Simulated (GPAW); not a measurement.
KMgH3 (Pm-3m), treated twice.

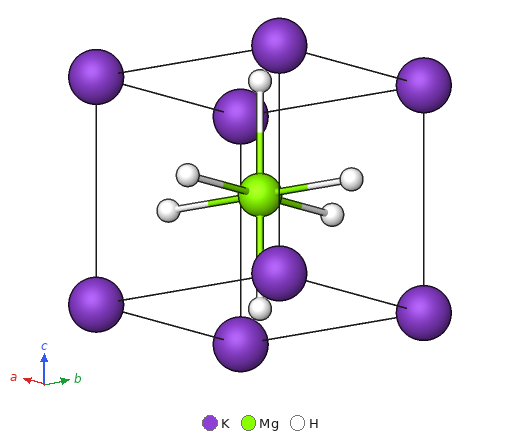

The structure (potassium purple, magnesium green, hydrogen white). Some periodic images of atoms are drawn too.

```xyz
5
Lattice="4.0250 0.0000 0.0000 0.0000 4.0250 0.0000 0.0000 0.0000 4.0250" Properties=species:S:1:pos:R:3 pbc="T T T"
K     0.0000    0.0000    0.0000
Mg    2.0125    2.0125    2.0125
H     0.0000    2.0125    2.0125
H     2.0125    0.0000    2.0125
H     2.0125    2.0125    0.0000
```

The cell and positions come from the Crystallography Open Database and are kept as given unless a step says otherwise.

The first (GPAW, G0W0 on LDA, PAW, 4×4×4 mesh, 194 bands, screening to 120 eV, Godby-Needs plasmon pole) moved the gap on the mesh from 2.06 eV to 4.37 eV.

**Question.** What gap does the second give (GPAW, one-shot PBE0 on LDA, PAW, 4×4×4 mesh, static)?

4.19 eV, that is −0.18 eV from the first. A hybrid holds a fixed share of exchange, and no screening is computed.

The 4×4×4 mesh is coarse for this cell, which bears on the long-range parts of exchange and screening.

Wall times in the study that this comes from, which may hold more runs than are used here (GPAW, KMgH3, 5 atoms, cutoff 600 eV), all on 4 MPI ranks of Arm Neoverse V1, shared host:

| run | level | k-mesh | bands | screening cutoff | frequencies | wall time |
| --- | --- | --- | --- | --- | --- | --- |
| SCF | LDA | 6×6×6 | – | – | – | 7.5 s |
| states at fixed density | LDA | 4×4×4 | 428 | – | – | 38 s |
| G0W0 | LDA | 4×4×4 | 194 | 120 eV | plasmon pole | 92 s |
| hybrid levels | PBE0 on LDA | 4×4×4 | – | – | – | 4.9 s |

Each time is that of one step. Some steps read the files of earlier runs, which need not all be listed here.

[Paths, hosts, dates, memory and timing lines, banners, echoed tables and standing remarks are left out of the program output.]

[Logs are printed without paths, hosts, clocks, repeated set-up lines and the standing remarks that a program may print on its own settings, such as how far it seeks lower states.]

[Runs of the session that timed out or met a known fault of the program may be left out.]

[Hosts, paths, dates, database ids (printed as entryN), source tags and the programs' standing remarks are cut or masked in the printed files.]
